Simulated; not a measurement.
# Infrared lines of RbBr

RbBr (space group Pm3̄m, No. 221), with a = 3.968 Å. Zone-centre modes computed with LDA by linear response (a plane-wave cutoff of 420 eV and 6 × 6 × 6 k-points), at the computed lattice constants. Each line is drawn with a width of 4 cm⁻¹, chosen for the plot; the lines are those of transverse modes, and the longitudinal ones of polar modes lie higher.

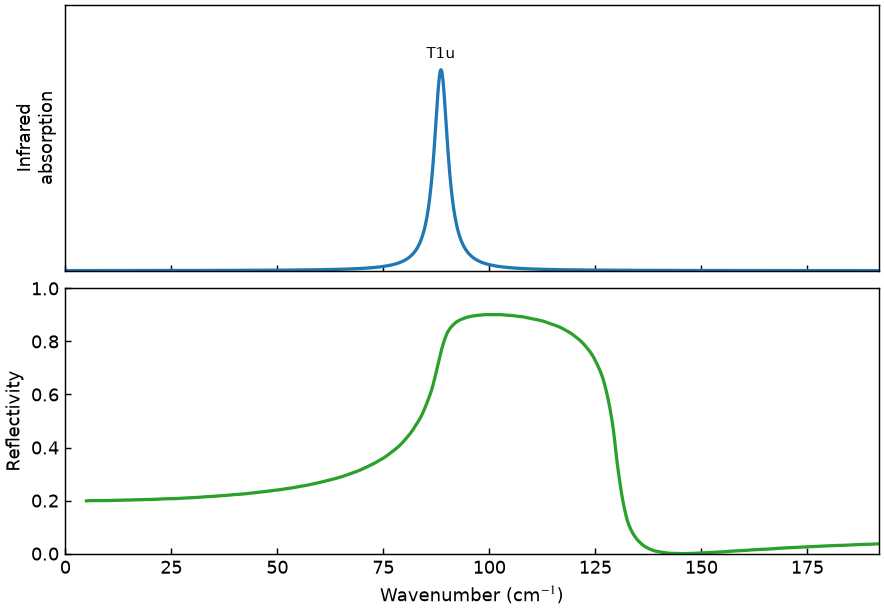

With two atoms in the primitive cell there are 3 optical modes. The two transverse ones lie at 88.6 cm⁻¹; the longitudinal one is lifted by its electric field. The vibrations raise the dielectric constant from 3.17 (electrons alone) to 6.82. By the Lyddane–Sachs–Teller relation the longitudinal partner of the single infrared mode then lies at 130 cm⁻¹. More than 80 % of the light is reflected from about 90 to 120 cm⁻¹: the reststrahlen band. The reflectivity treats each mode as an oscillator whose damping is assumed to be 2 % of its frequency.

This is not the usual form of RbBr, which has the space group Fm3̄m.

Run time: 7.8 s on 2 threads of Arm Neoverse V2, shared host (DFPT phonons, LDA, RbBr, 2 atoms, k-mesh 6×6×6, cutoff 420 eV).
